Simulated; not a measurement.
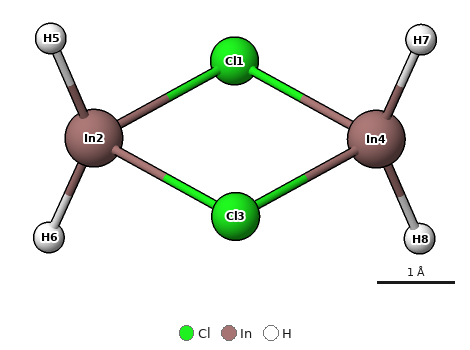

Figure 1. The input geometry (ball-and-stick view, seen at a tilt; atoms are numbered from 1 in the order of the input). Sticks mark near contacts.

**In2H4Cl2: molecular dynamics**

System: In2H4Cl2.
Method: RKS BLYP/def2-SVP.

The geometry comes from this level: PBE0-D4/def2-TZVP. Figures and captions count atoms from 1; the log counts them from 0 in places.

## The input
```yaml
crystal:
  periodic: [false, false, false]
  atoms:
    - {symbol: Cl, position_ang: [-1.747378, 0.159992, -0.195498]}
    - {symbol: In, position_ang: [0.139981, 1.829583, 0.246142]}
    - {symbol: Cl, position_ang: [1.747139, -0.160235, 0.197446]}
    - {symbol: In, position_ang: [-0.139957, -1.829561, -0.246313]}
    - {symbol: H, position_ang: [0.378664, 2.596472, -1.251234]}
    - {symbol: H, position_ang: [-0.011251, 2.204699, 1.896482]}
    - {symbol: H, position_ang: [0.011449, -2.202609, -1.897111]}
    - {symbol: H, position_ang: [-0.378637, -2.598342, 1.250087]}
basis:
  gaussian: {orbitals: def2-SVP}
hamiltonian: {xc: {name: BLYP}}
md: {timestep: 1 fs, n_steps: 20, ensemble: nve, temperature: 700, initial_velocities: maxwell_boltzmann, seed: 93}
```

Run as:
```bash
dft run in.yaml --threads 4 --pin off --events-out ev --progress --plain --max-ram 10444MiB
```

## Output
```
Functional definition: BLYP
  name "BLYP"
  cite "Becke, Phys. Rev. A 38, 3098 (1988) doi:10.1103/PhysRevA.38.3098"
  cite "Lee, Yang & Parr, Phys. Rev. B 37, 785 (1988) doi:10.1103/PhysRevB.37.785"
  parameter beta = 0.0042
  parameter a = 0.04918
  parameter b = 0.132
  parameter c = 0.2533
  parameter d = 0.349
  exchange = b88_x(beta = beta)
  correlation = lyp_c(a = a, b = b, c = c, d = d)
1254 factors; their error is unknown
mean field evaluation 1: about -35447.3138 eV, gradient 2.7e1 eV
mean field evaluation 2: about -35447.2590 eV, gradient 2.9e1 eV
mean field evaluation 4: about -35449.5805 eV, gradient 1.0e0 eV
mean field evaluation 8: about -35449.5458 eV, gradient 9.5e-3 eV
mean field -35449.54583286 eV, -1302.7467807925 hartree, gradient 2.4e-5 eV, S^2 0.000000; 0 other end points of the search recorded, 0 dependent functions left out
the calculation of the forces begins
reference -35449.54626874 eV, -1302.7467968109 hartree; 40, 40 occupied and 68, 68 virtual orbitals, 1254 factors
md step     0: t =     0.00 fs  T =   700.0 K  F+E_penalty+E_count = -35449.54583286 eV  E_kin = 0.542892 eV  conserved = -35449.00294087 eV  (25 SCF iters)
these checks for a lower state are left out or cut short: starts, cluster_reference, orbital_swaps, neighbouring_geometries, increment
1254 factors; their error is unknown
mean field evaluation 16: about -35449.5865 eV, gradient 1.8e-2 eV
mean field -35449.54867513 eV, -1302.7468852440 hartree, gradient 2.3e-5 eV, S^2 0.000000; 0 other end points of the search recorded, 0 dependent functions left out
[... from here on the field's lines of each further geometry are left out, up to the last ...]
md step     1: t =     1.00 fs  T =   704.7 K  F+E_penalty+E_count = -35449.54867513 eV  E_kin = 0.546507 eV  conserved = -35449.00216833 eV  (26 SCF iters)
md step     2: t =     2.00 fs  T =   667.7 K  F+E_penalty+E_count = -35449.51870439 eV  E_kin = 0.517821 eV  conserved = -35449.00088352 eV  (27 SCF iters)
md step     3: t =     3.00 fs  T =   611.7 K  F+E_penalty+E_count = -35449.47418248 eV  E_kin = 0.474405 eV  conserved = -35448.99977715 eV  (27 SCF iters)
md step     4: t =     4.00 fs  T =   557.8 K  F+E_penalty+E_count = -35449.43174065 eV  E_kin = 0.432583 eV  conserved = -35448.99915722 eV  (27 SCF iters)
md step     5: t =     5.00 fs  T =   518.6 K  F+E_penalty+E_count = -35449.40116906 eV  E_kin = 0.402187 eV  conserved = -35448.99898181 eV  (27 SCF iters)
md step     6: t =     6.00 fs  T =   498.3 K  F+E_penalty+E_count = -35449.38554336 eV  E_kin = 0.386496 eV  conserved = -35448.99904773 eV  (27 SCF iters)
md step     7: t =     7.00 fs  T =   496.1 K  F+E_penalty+E_count = -35449.38397027 eV  E_kin = 0.384765 eV  conserved = -35448.99920546 eV  (27 SCF iters)
md step     8: t =     8.00 fs  T =   508.4 K  F+E_penalty+E_count = -35449.39378933 eV  E_kin = 0.394332 eV  conserved = -35448.99945699 eV  (27 SCF iters)
md step     9: t =     9.00 fs  T =   529.7 K  F+E_penalty+E_count = -35449.41073225 eV  E_kin = 0.410831 eV  conserved = -35448.99990122 eV  (28 SCF iters)
md step    10: t =    10.00 fs  T =   550.7 K  F+E_penalty+E_count = -35449.42773593 eV  E_kin = 0.427135 eV  conserved = -35449.00060124 eV  (27 SCF iters)
md step    11: t =    11.00 fs  T =   558.3 K  F+E_penalty+E_count = -35449.43441259 eV  E_kin = 0.432990 eV  conserved = -35449.00142295 eV  (27 SCF iters)
md step    12: t =    12.00 fs  T =   538.5 K  F+E_penalty+E_count = -35449.41956729 eV  E_kin = 0.417654 eV  conserved = -35449.00191289 eV  (27 SCF iters)
md step    13: t =    13.00 fs  T =   485.9 K  F+E_penalty+E_count = -35449.37825675 eV  E_kin = 0.376838 eV  conserved = -35449.00141864 eV  (27 SCF iters)
md step    14: t =    14.00 fs  T =   414.1 K  F+E_penalty+E_count = -35449.32088297 eV  E_kin = 0.321145 eV  conserved = -35448.99973751 eV  (27 SCF iters)
md step    15: t =    15.00 fs  T =   356.7 K  F+E_penalty+E_count = -35449.27458456 eV  E_kin = 0.276665 eV  conserved = -35448.99791984 eV  (27 SCF iters)
md step    16: t =    16.00 fs  T =   347.0 K  F+E_penalty+E_count = -35449.26681591 eV  E_kin = 0.269116 eV  conserved = -35448.99770030 eV  (27 SCF iters)
md step    17: t =    17.00 fs  T =   388.7 K  F+E_penalty+E_count = -35449.30084374 eV  E_kin = 0.301452 eV  conserved = -35448.99939142 eV  (26 SCF iters)
md step    18: t =    18.00 fs  T =   451.5 K  F+E_penalty+E_count = -35449.35154135 eV  E_kin = 0.350137 eV  conserved = -35449.00140411 eV  (26 SCF iters)
md step    19: t =    19.00 fs  T =   497.0 K  F+E_penalty+E_count = -35449.38767523 eV  E_kin = 0.385434 eV  conserved = -35449.00224136 eV  (28 SCF iters)
the calculation of the forces begins
reference -35449.39467949 eV, -1302.7412260086 hartree; 40, 40 occupied and 68, 68 virtual orbitals, 1254 factors
1254 factors; their error is unknown
mean field -35449.39424246 eV, -1302.7412099478 hartree, gradient 1.6e-5 eV, S^2 0.000000; 1 other end points of the search recorded, 0 dependent functions left out
the calculation of the forces begins
reference -35449.39467949 eV, -1302.7412260086 hartree; 40, 40 occupied and 68, 68 virtual orbitals, 1254 factors
md step    20: t =    20.00 fs  T =   506.1 K  F+E_penalty+E_count = -35449.39424246 eV  E_kin = 0.392487 eV  conserved = -35449.00175581 eV  (26 SCF iters)
```

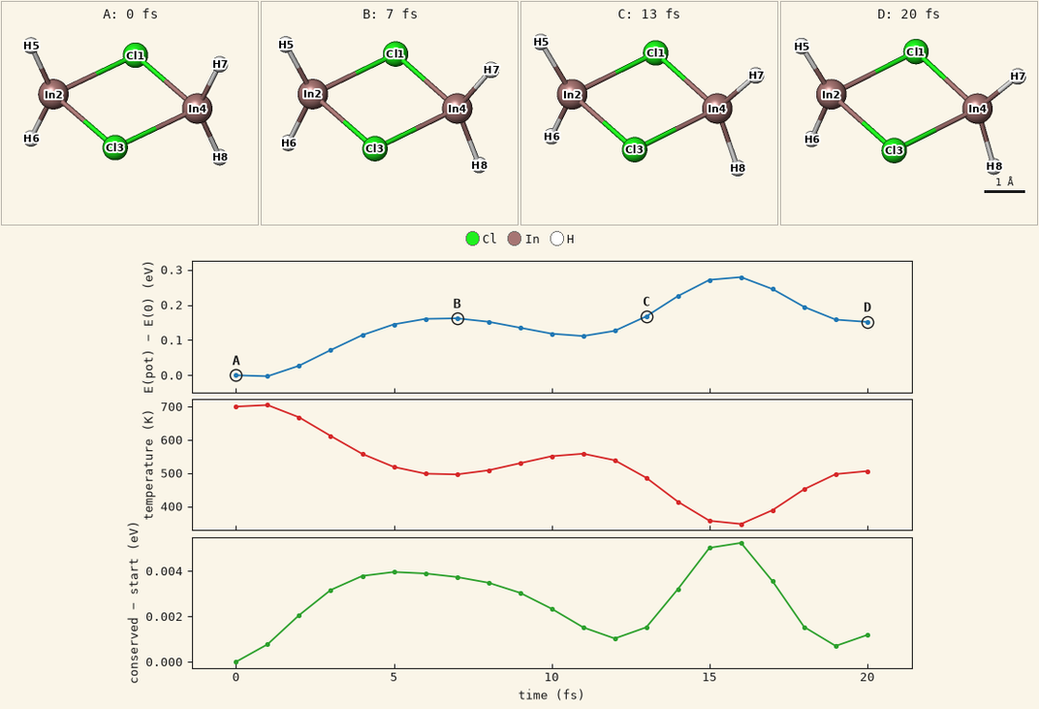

Figure 2. Frames of the molecular dynamics (ball-and-stick, seen at a tilt) above the curves, on which the letters mark them. The trajectory kept here has 21 frames over 20 fs. The temperature starts at 700 K, ranges from 347 to 705 K and averages 463 K over the second half. The potential energy ends 0.152 eV above its first value. The conserved quantity stays within 0.0052 eV. After an unweighted best fit of the last frame on the first, the root-mean-square displacement is 0.24 Å, and H7 has moved furthest (0.48 Å).

```
Total energy: -35449.39467949 eV, -1302.7412260086 hartree
Atom 0 at    -1.844093     0.155983    -0.248548 Å, force     0.250409    -0.168026    -0.093612 eV/Å
Atom 1 at     0.137651     1.861719     0.260748 Å, force     0.030170    -0.378598     0.889755 eV/Å
Atom 2 at     1.893639    -0.182073     0.179775 Å, force    -0.461088     0.362377    -0.240155 eV/Å
Atom 3 at    -0.154756    -1.851231    -0.243316 Å, force     0.366151    -0.052960     0.345680 eV/Å
Atom 4 at     0.287790     2.828355    -1.096491 Å, force     0.135986     0.253693    -0.698938 eV/Å
Atom 5 at    -0.089935     2.173363     1.959821 Å, force     0.066462    -0.113074    -0.098027 eV/Å
Atom 6 at     0.027034    -2.732023    -1.689872 Å, force    -0.106420     0.139508    -0.593180 eV/Å
Atom 7 at    -0.024443    -2.552605     1.306823 Å, force    -0.281671    -0.042920     0.488477 eV/Å
Dipole moment:    -0.094755     0.135506    -0.079547 e Å
```

## Trajectory as extended XYZ (Å, eV, eV/Å), 12 of the 21 frames kept, from step=0 to step=20
```
8
Properties=species:S:1:pos:R:3:forces:R:3 step=0 time_fs=0.0 energy=-35449.54583 temperature=700.0
Cl   -1.7474    0.1600   -0.1955   -0.7103   0.0650  -0.0795
In    0.1400    1.8296    0.2461    0.0375   0.4901   0.0657
Cl    1.7471   -0.1602    0.1974    0.7102  -0.0651   0.0803
In   -0.1400   -1.8296   -0.2463   -0.0375  -0.4900  -0.0662
H     0.3787    2.5965   -1.2512    0.0494   0.1745  -0.2975
H    -0.0113    2.2047    1.8965   -0.0287   0.0959   0.3337
H     0.0114   -2.2026   -1.8971    0.0288  -0.0955  -0.3338
H    -0.3786   -2.5983    1.2501   -0.0495  -0.1748   0.2973
8
Properties=species:S:1:pos:R:3:forces:R:3 step=2 time_fs=2.0 energy=-35449.51870 temperature=667.7
Cl   -1.7555    0.1601   -0.2003   -0.6024   0.0064  -0.0901
In    0.1397    1.8321    0.2463   -0.0981   0.3957   1.5330
Cl    1.7608   -0.1633    0.1960    0.5632   0.0227   0.0385
In   -0.1419   -1.8305   -0.2460    0.0887  -0.5631  -0.2931
H     0.3594    2.6182   -1.2068    0.1195   0.3926  -0.6990
H    -0.0334    2.2270    1.9996    0.0836  -0.1547  -0.7387
H     0.0395   -2.3021   -1.8967   -0.0455   0.0477  -0.0619
H    -0.3063   -2.6090    1.2581   -0.1088  -0.1474   0.3112
8
Properties=species:S:1:pos:R:3:forces:R:3 step=4 time_fs=4.0 energy=-35449.43174 temperature=557.8
Cl   -1.7642    0.1602   -0.2052   -0.4929  -0.0460  -0.0989
In    0.1394    1.8347    0.2470   -0.1310   0.3717   2.0899
Cl    1.7750   -0.1664    0.1946    0.4169   0.1033  -0.0044
In   -0.1438   -1.8317   -0.2457    0.2032  -0.7399  -0.3731
H     0.3445    2.6545   -1.1881    0.1270   0.4134  -0.7249
H    -0.0526    2.2436    2.0757    0.1502  -0.2769  -1.2696
H     0.0658   -2.3997   -1.8986   -0.1248   0.2137   0.2302
H    -0.2381   -2.6250    1.2777   -0.1487  -0.0392   0.1508
8
Properties=species:S:1:pos:R:3:forces:R:3 step=5 time_fs=5.0 energy=-35449.40117 temperature=518.6
Cl   -1.7688    0.1602   -0.2076   -0.4388  -0.0690  -0.1029
In    0.1392    1.8361    0.2476   -0.1119   0.4223   2.0580
Cl    1.7823   -0.1679    0.1939    0.3455   0.1396  -0.0258
In   -0.1447   -1.8324   -0.2456    0.2573  -0.8401  -0.3453
H     0.3389    2.6787   -1.1894    0.1076   0.3277  -0.5796
H    -0.0601    2.2482    2.0966    0.1685  -0.3025  -1.3802
H     0.0774   -2.4458   -1.8969   -0.1596   0.2908   0.3396
H    -0.2060   -2.6339    1.2901   -0.1687   0.0313   0.0364
8
Properties=species:S:1:pos:R:3:forces:R:3 step=7 time_fs=7.0 energy=-35449.38397 temperature=496.1
Cl   -1.7783    0.1602   -0.2127   -0.3331  -0.1093  -0.1098
In    0.1388    1.8389    0.2493   -0.0343   0.5998   1.6033
Cl    1.7972   -0.1707    0.1925    0.2080   0.2030  -0.0676
In   -0.1465   -1.8340   -0.2455    0.3564  -1.0038  -0.1931
H     0.3306    2.7352   -1.2066    0.0494   0.0360  -0.1284
H    -0.0702    2.2486    2.0983    0.1797  -0.3035  -1.3676
H     0.0956   -2.5290   -1.8830   -0.2113   0.4100   0.4461
H    -0.1469   -2.6501    1.3148   -0.2148   0.1678  -0.1829
8
Properties=species:S:1:pos:R:3:forces:R:3 step=9 time_fs=9.0 energy=-35449.41073 temperature=529.7
Cl   -1.7881    0.1601   -0.2178   -0.2313  -0.1434  -0.1154
In    0.1384    1.8419    0.2515    0.0657   0.7413   0.8579
Cl    1.8123   -0.1734    0.1910    0.0791   0.2535  -0.1068
In   -0.1482   -1.8359   -0.2455    0.4326  -1.0638   0.0285
H     0.3242    2.7931   -1.2288   -0.0006  -0.2736   0.2946
H    -0.0736    2.2376    2.0484    0.1531  -0.2405  -1.0338
H     0.1058   -2.5967   -1.8525   -0.2340   0.4634   0.3928
H    -0.0961   -2.6600    1.3327   -0.2647   0.2630  -0.3178
8
Properties=species:S:1:pos:R:3:forces:R:3 step=11 time_fs=11.0 energy=-35449.43441 temperature=558.3
Cl   -1.7982    0.1598   -0.2231   -0.1338  -0.1727  -0.1198
In    0.1380    1.8452    0.2541    0.1899   0.7197  -0.1521
Cl    1.8275   -0.1757    0.1894   -0.0401   0.2922  -0.1430
In   -0.1497   -1.8382   -0.2454    0.4723  -0.9855   0.2739
H     0.3178    2.8407   -1.2402   -0.0245  -0.4947   0.5368
H    -0.0712    2.2175    1.9601    0.0702  -0.0928  -0.2549
H     0.1071   -2.6469   -1.8073   -0.2262   0.4366   0.1878
H    -0.0553   -2.6599    1.3388   -0.3078   0.2972  -0.3288
8
Properties=species:S:1:pos:R:3:forces:R:3 step=13 time_fs=13.0 energy=-35449.37826 temperature=485.9
Cl   -1.8085    0.1593   -0.2286   -0.0410  -0.1964  -0.1224
In    0.1377    1.8487    0.2565    0.3479   0.4923  -1.4346
Cl    1.8426   -0.1778    0.1876   -0.1486   0.3206  -0.1757
In   -0.1511   -1.8408   -0.2453    0.4687  -0.7670   0.5084
H     0.3106    2.8697   -1.2316   -0.0213  -0.5876   0.5664
H    -0.0663    2.1941    1.8632   -0.0798   0.1416   1.0065
H     0.0999   -2.6805   -1.7551   -0.1917   0.3292  -0.1376
H    -0.0263   -2.6486    1.3326   -0.3343   0.2672  -0.2110
8
Properties=species:S:1:pos:R:3:forces:R:3 step=15 time_fs=15.0 energy=-35449.27458 temperature=356.7
Cl   -1.8188    0.1587   -0.2341    0.0475  -0.2094  -0.1213
In    0.1375    1.8524    0.2585    0.4619   0.1686  -2.3315
Cl    1.8576   -0.1795    0.1857   -0.2470   0.3411  -0.2032
In   -0.1523   -1.8436   -0.2450    0.4306  -0.4561   0.6692
H     0.3025    2.8766   -1.2017    0.0062  -0.5264   0.3866
H    -0.0644    2.1760    1.8045   -0.2162   0.3228   2.0843
H     0.0853   -2.7017   -1.7084   -0.1447   0.1771  -0.4967
H    -0.0101   -2.6273    1.3186   -0.3382   0.1822   0.0127
8
Properties=species:S:1:pos:R:3:forces:R:3 step=16 time_fs=16.0 energy=-35449.26682 temperature=347.0
Cl   -1.8239    0.1582   -0.2369    0.0905  -0.2098  -0.1183
In    0.1375    1.8543    0.2592    0.4492   0.0382  -2.2352
Cl    1.8650   -0.1802    0.1846   -0.2932   0.3492  -0.2141
In   -0.1529   -1.8451   -0.2448    0.4072  -0.3004   0.6931
H     0.2986    2.8722   -1.1807    0.0277  -0.4300   0.2224
H    -0.0663    2.1713    1.8031   -0.2252   0.3160   2.1477
H     0.0758   -2.7094   -1.6913   -0.1243   0.1100  -0.6414
H    -0.0068   -2.6137    1.3112   -0.3318   0.1268   0.1457
8
Properties=species:S:1:pos:R:3:forces:R:3 step=18 time_fs=18.0 energy=-35449.35154 temperature=451.5
Cl   -1.8341    0.1572   -0.2427    0.1738  -0.1967  -0.1075
In    0.1375    1.8580    0.2601    0.2678  -0.1570  -0.8711
Cl    1.8795   -0.1813    0.1823   -0.3807   0.3606  -0.2299
In   -0.1539   -1.8482   -0.2441    0.3725  -0.0798   0.5909
H     0.2916    2.8524   -1.1342    0.0818  -0.1159  -0.2248
H    -0.0762    2.1702    1.8586   -0.1040   0.1142   1.2126
H     0.0534   -2.7219   -1.6764   -0.1029   0.0563  -0.7571
H    -0.0097   -2.5836    1.3017   -0.3083   0.0183   0.3870
8
Properties=species:S:1:pos:R:3:forces:R:3 step=20 time_fs=20.0 energy=-35449.39424 temperature=506.1
Cl   -1.8441    0.1560   -0.2485    0.2504  -0.1680  -0.0936
In    0.1377    1.8617    0.2607    0.0302  -0.3786   0.8898
Cl    1.8936   -0.1821    0.1798   -0.4611   0.3624  -0.2402
In   -0.1548   -1.8512   -0.2433    0.3662  -0.0530   0.3457
H     0.2878    2.8284   -1.0965    0.1360   0.2537  -0.6989
H    -0.0899    2.1734    1.9598    0.0665  -0.1131  -0.0980
H     0.0270   -2.7320   -1.6899   -0.1064   0.1395  -0.5932
H    -0.0244   -2.5526    1.3068   -0.2817  -0.0429   0.4885
```

## Summary

| quantity | value |
| --- | --- |
| outcome | finished |
| mean temperature over the second half | 463 K |
| trajectory | 20 steps, 20 fs |
| ensemble | nve |
| temperature in the input | 700 K |
| time step | 1 fs |
| potential energy (last step) | −35449.3947 eV |
| SCF solution under orbital rotations (last step) | stable |
| largest force (length of the vector) (last step) | 0.967 eV/Å |
| dipole moment (last step) | 0.88 D |
| hardware | 4 threads of AMD EPYC, 15 GiB of memory available, shared host |
| wall time | 11 s (CPU time 38 s) |
| peak memory | 0.18 GiB |

## Notes

So short a trajectory is not equilibrated.
